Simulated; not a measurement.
# LaAl₃Au seen along its three axes

LaAl₃Au in the tetragonal space group I4mm, with a = 4.372 Å and c = 10.907 Å. This is the relaxed structure, by r²SCAN.

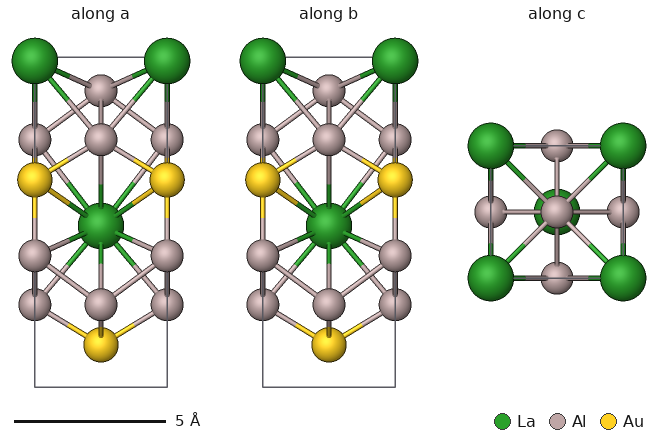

Down c the outline of the cell is a square, 4.37 Å on a side. The other two views show the cell's height c = 10.91 Å.

Atoms that lie behind one another merge in such a view: the 23 balls drawn show at 15 places down a, 15 places down b and 9 places down c.

Run time: 41 s on 8 threads of Arm Neoverse V1, shared host (cell relaxation, r2SCAN, LaAl3Au, 5 atoms, k-mesh 10×10×10, cutoff 500 eV).
